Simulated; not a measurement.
# Mg_i (void) (+2) in a 72-atom cell of GaN (P6_3mc), part 2 of 2

Wanted: the geometry of Mg_i (void) at charge +2 in GaN (P6_3mc), and the states that it brings. We take a cell of 72 host atoms with 1 Mg put in.

Plane-wave PAW DFT, r2SCAN; relaxation and single points of a defect supercell at fixed charge in a uniform background.

So far: The structure; Relaxation, r2SCAN.

## 2. Relaxation, r2SCAN (continued)

Level of this step: plane-wave PAW DFT, r2SCAN; relaxation of all atoms of a defect supercell at fixed charge in a uniform background; PAW set soft_1.

The steps of the relaxation:

| step | energy less that of the first step (eV) | largest force component (eV/Å) |
| --- | --- | --- |
| 1 | 0.0000 | 7.3055 |
| 2 | -4.3859 | 2.4287 |
| 3 | -5.2232 | 0.4412 |
| 4 | -5.2453 | 0.1279 |
| 5 | -5.2484 | 0.0363 |
| 6 | -5.2480 | 0.0274 |
| 7 | -5.2488 | 0.0080 |

Relaxation step 6 was tried and not accepted.

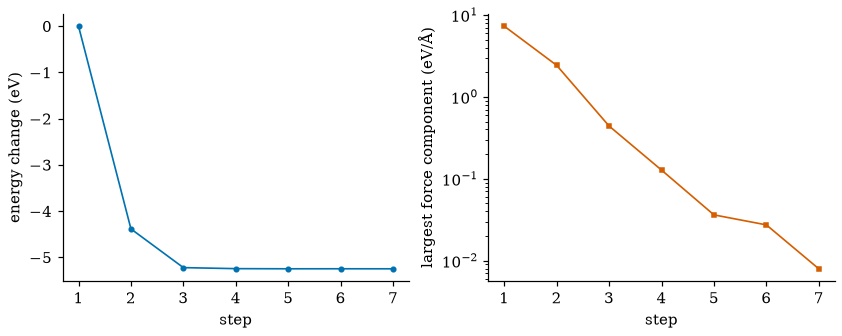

Energy and largest force along the relaxation.

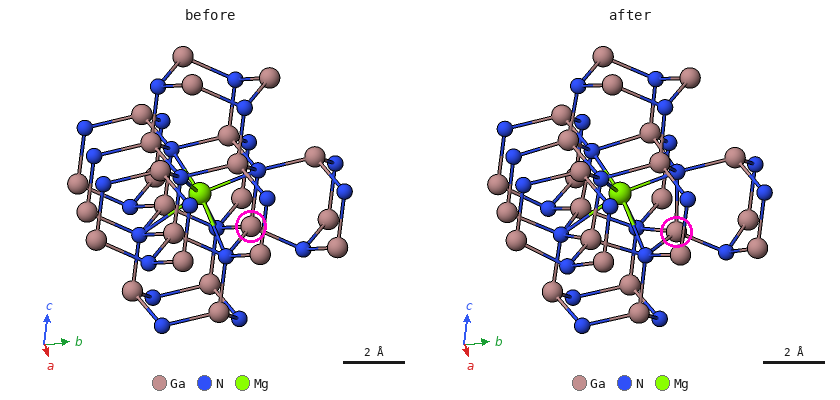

Before and after: the atoms that start within 5 Å of the centre. Ga70, which moves most, is ringed if it is among them.

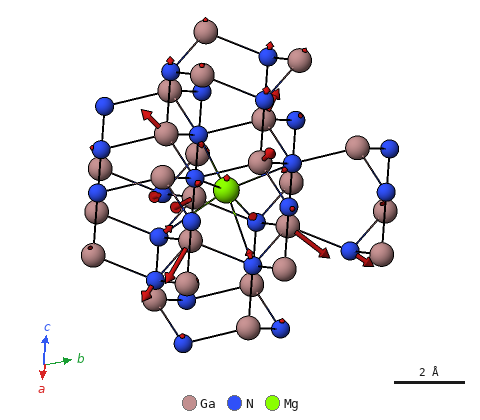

Displacements in the relaxation from the typed sites near the centre, exaggerated, the mean shift taken out; the longest in the cell stands for 0.24 Å.

The atoms that moved most (Å, from the sites as typed, ahead of the random displacement, the mean shift of all atoms taken out):

| atom | dx | dy | dz | length |
| --- | --- | --- | --- | --- |
| Ga70 | -0.003 | 0.199 | -0.143 | 0.245 |
| Ga38 | -0.174 | -0.097 | -0.143 | 0.245 |
| Ga62 | 0.168 | -0.097 | -0.146 | 0.243 |
| Ga65 | 0.095 | 0.052 | 0.100 | 0.148 |
| Ga33 | 0.002 | -0.108 | 0.100 | 0.147 |
| Ga41 | -0.089 | 0.052 | 0.100 | 0.143 |
| N15 | -0.089 | -0.051 | -0.063 | 0.121 |
| N55 | -0.001 | 0.103 | -0.063 | 0.121 |

The largest force component ends at 0.0080 eV/Å, within the tolerance of 0.02 eV/Å. The energy fell by 5.25 eV, counted from the randomly displaced start.

Neighbours of Mg73 at the end:

| atom | distance (Å) |
| --- | --- |
| N60 | 2.027 |
| N36 | 2.028 |
| N68 | 2.028 |
| Ga62 | 2.338 |
| Ga70 | 2.344 |
| Ga38 | 2.344 |
| N71 | 2.409 |
| N39 | 2.409 |
| N47 | 2.416 |

## 3. Single point

The relaxed structure is kept and the sampling changed to a 2×2×2 shifted mesh. This run also reports how far each state near the gap is spread.

The sampling is now a 2×2×2 shifted mesh.

Contents of qp2.point/input.yaml:

```yaml
crystal:
  checkpoint: "../qp2.relax.run"
  host: checkpoint
total_charge: 2
basis:
  ecutwfc: 500
  xc_grid: 2
hamiltonian:
  xc: r2scan
  pseudopotentials: { kind: paw, paw: { folder: soft_1 } }
kpoints:
  mp_grid: { grid: [2, 2, 2], shift: [0.5, 0.5, 0.5] }
scf:
  occupations: { method: fermi_dirac, width: 0.01 }
  max_iter: 80
output:
  forces: true
  eigenvalues: true
  charged_corrections:
    epsilon: [5.83, 5.83, 6.02]
    static_epsilon: [10.1, 10.1, 11.19]
    defect_position: [0.666667, 0.666667, 0.09375]
  eigenstates: { localisation: true }
  populations: true
checkpoint:
  read: "../qp2.relax.run"
  write: "../qp2.point.run"
  compress: false
  write_wavefunctions: false
  write_every: 100000
```

Launch:

```
dft run input.yaml --threads 4 --pin off --max-ram 15073MiB --backend cpu --events-out ev --progress --plain --runs-dir out
```

Numbers of over 12 decimals in the logs are rounded to 6 here.

The log of the run:

```text
[...]
crystal.checkpoint: the structure is that of <dir>, a `relax` run, at its step 7: its result, under r2scan at a charge of 2 e; 73 atoms read, 0 with a starting moment; crystal.structure_sha256 for this input is
[...]
Crystal: 73 atoms, lattice volume = 818.845 Å³
Basis set: ecut = 500 eV, 20899 PW (Γ), exchange–correlation on 144×144×160 points (8 copies of the dense FFT grid, shifted against one another)
Bands: 401, of which v1, the nominal top of the filled ones, is band 328 counted from 1 (327 counted from 0)
Symmetry: 1 space group operations
[...]
k-points: 4 of 8 (time reversal used)
[...]
Stability of the state it starts from, as read at its close in the unpolarized treatment: not read negative (Ritz values of 1 − χ₀K, real part plus size of imaginary part, from 1.0 to 1.4, by its mixing steps under no symmetry)
[...]
SCF iter   7: F=-152296.252566 eV  HF=-152296.252566 eV  |F-HF|=4.65e-8  |Δ(HF+E_count)|=   8.47e-8  Δρ=2.55e-6  dr2=4.66e-8  dr2_τ=5.55e-9  ethr=1.52e-11  ⟨swp⟩=4.0  Hψ=5555  notcnv=0
SCF 1 converged in 7 iterations: F = -152296.252566 eV  dr2 = 4.66e-8
[...]
SCF converged after 7 iterations
Free energy (F): -152296.252566 eV
[...]
Internal energy: -152296.252566 eV  (E = F + TS)
E sigma→0 (E₀):  -152296.252566 eV
Fermi energy:    11.198306 eV
[...]
--- Forces (eV/Å), atoms counted from 1 ---
  atom   1  Ga    -0.00824414     0.00275981     0.00366841
  atom   2  Ga     0.00898610    -0.00847621     0.00652751
  [... 33 atoms left out ...]
  atom  36  N      0.03540028     0.01107385    -0.03479828
  [... 1 atom left out ...]
  atom  38  Ga     0.02724723     0.01097548     0.00148390
  atom  39  N      0.00120374     0.00456774     0.00606078
  [... 7 atoms left out ...]
  atom  47  N      0.02860394    -0.01306661     0.01717365
  [... 12 atoms left out ...]
  atom  60  N     -0.02338875     0.01762858    -0.02418197
  [... 1 atom left out ...]
  atom  62  Ga    -0.00122270    -0.00108062    -0.00270680
  [... 5 atoms left out ...]
  atom  68  N      0.00655861    -0.03642391    -0.03389077
  [... 1 atom left out ...]
  atom  70  Ga     0.00082961    -0.03320569     0.00239559
  atom  71  N     -0.00213617     0.00085665     0.00551755
  [... 1 atom left out ...]
  atom  73  Mg    -0.03084886     0.01823338     0.01406982
  max |Σ_I F_I| component: 1.40e-3 eV/Å
[...]
F Makov-Payne    = n/a  (the rows are of the electrons' constant alone; dft place-levels tells what screens the charge)
[...]
--- Band table (eV) ---
[...]
[... further k-points left out ...]
--- Löwdin populations: 73 sites ---
  site symbol       q [e]
     0     Ga     12.1275
     1     Ga     12.1283
  [... 33 atoms left out ...]
    35      N      5.9066
  [... 1 atom left out ...]
    37     Ga     12.2442
    38      N      5.8429
  [... 7 atoms left out ...]
    46      N      5.8420
  [... 12 atoms left out ...]
    59      N      5.9068
  [... 1 atom left out ...]
    61     Ga     12.2449
  [... 5 atoms left out ...]
    67      N      5.9066
  [... 1 atom left out ...]
    69     Ga     12.2442
    70      N      5.8430
  [... 1 atom left out ...]
    72     Mg      8.2626
  spilling = 0.001799 (of n_electrons = 656.000000)
```

The job ended after 2.9 min (4 threads of Arm Neoverse V1, shared host; peak memory 7.3 GiB).

Under r2SCAN at a 2×2×2 shifted mesh the largest force component on this structure is 0.04 eV/Å.

States next to the filling edge at the first k-point, on the run's own zero (eigenstates.tsv). The participation number counts the atoms that a state is spread over, of 73; bands count from 0.

| spin | band | energy (eV) | occupation | participation | largest share on | share |
| --- | --- | --- | --- | --- | --- | --- |
| both | 322 | 9.007 | 2.00 | 39.6 | N51 | 0.05 |
| both | 323 | 9.056 | 2.00 | 40.8 | N59 | 0.05 |
| both | 324 | 9.074 | 2.00 | 45.3 | N51 | 0.04 |
| both | 325 | 9.114 | 2.00 | 41.5 | N59 | 0.04 |
| both | 326 | 9.323 | 2.00 | 45.4 | N3 | 0.04 |
| both | 327 | 9.380 | 2.00 | 40.4 | N3 | 0.04 |
| both | 328 | 13.441 | 0.00 | 66.6 | N36 | 0.02 |
| both | 329 | 14.168 | 0.00 | 55.1 | Ga38 | 0.03 |
| both | 330 | 14.261 | 0.00 | 59.9 | N60 | 0.03 |
| both | 331 | 14.458 | 0.00 | 60.3 | Ga33 | 0.03 |
| both | 332 | 14.536 | 0.00 | 65.6 | Ga62 | 0.03 |

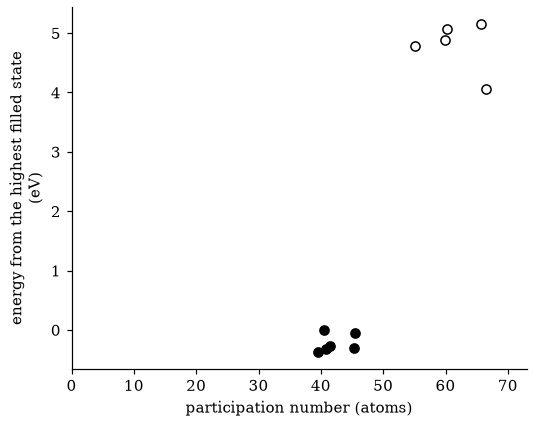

States next to the filling edge at the first k-point: energy against spread. Filled marks are occupied, open marks empty.

Under r2SCAN at the first k-point of a 2×2×2 shifted mesh, the highest filled state is spread over 40 of 73 atoms, and the lowest empty one, 4.06 eV above it, is spread over 67 of 73 atoms.

Löwdin populations of the atoms near the centre, and their excess over far atoms of the same element, which can also hold differences between inequivalent host sites (the log counts sites from 0):

| atom | distance from the centre (Å) | electrons | excess |
| --- | --- | --- | --- |
| Mg73 | 0.04 | 8.263 | - |
| N68 | 2.04 | 5.907 | 0.101 |
| N36 | 2.05 | 5.907 | 0.101 |
| N60 | 2.05 | 5.907 | 0.102 |
| Ga70 | 2.32 | 12.244 | 0.119 |
| Ga62 | 2.32 | 12.245 | 0.120 |
| Ga38 | 2.32 | 12.244 | 0.119 |
| N71 | 2.38 | 5.843 | 0.038 |

From the caveats of place-levels on the r2SCAN run of this state at a 2×2×2 shifted mesh, each cut to its opening words:

- charge +2: it parts from the run at its places by a charge that spreads by about 3.1 Å along one vector (1.4 Å or more is wide), by its potential at epsilon [5.83, 5.83, [...]
- charge +2: its displacements don't fall off away from the defect: farther atoms stand 0.025 Å off the host's places

## 4. Results

```yaml
charge: +2
total_moment: none, the run has no spin polarisation
energy_gained_in_the_first_finished_relaxation_of_this_state_as_set_up: 5.25 eV, from the start as set up
largest_displacement_from_the_places_given_at_the_start: 0.24 Å
neighbours_of_mg73: N 2.03, N 2.03, N 2.03, Ga 2.34, Ga 2.34, Ga 2.34 Å
highest_filled_state_at_the_first_k_point: spread over 40 of 73 atoms
lowest_empty_state_at_the_first_k_point: 4.06 eV above it, spread over 67 of 73 atoms
```

At charge +2 the cell relaxes by 5.25 eV from its start (a figure that depends in part on that start) in its first finished relaxation; after the last one (r2SCAN) atoms stand up to 0.24 Å from the places given at the start; at the first k-point the highest filled state is spread over 40 of 73 atoms and the lowest empty one lies 4.06 eV above it. place-levels (r2SCAN) holds charge +2 at 0 μB, and puts (+2/+1) at 2.37 eV (with band filling) (no change of the lowest state) above the valence top, with a gap of 2.35 eV. The energy fell by 5.249 eV from the randomly displaced start; against the sites as typed, Ga70 ends farthest off, by 0.24 Å, once the mean shift is taken out. Against a neutral run at the same places, place-levels reads the difference in charge as wide (3.11 Å where it is widest against the cell, wide from 1.43 Å); the carrier so read can be that of either run. What this leaves open: r2SCAN makes the gap too small and tends to spread out bound carriers.

[Logs are printed without paths, hosts, clocks, repeated set-up lines and the standing remarks that a program may print on its own settings, such as how far it seeks lower states.]

[Hosts, paths, dates, database ids (printed as entryN), source tags and the programs' standing remarks are cut or masked in the printed files.]

[A defect's name tells the site on which it was built; relaxed atoms can leave that site.]

[For some hosts the program warned that the k-mesh of the response run may be too coarse for force constants and the static dielectric constant; such warnings are not shown here.]
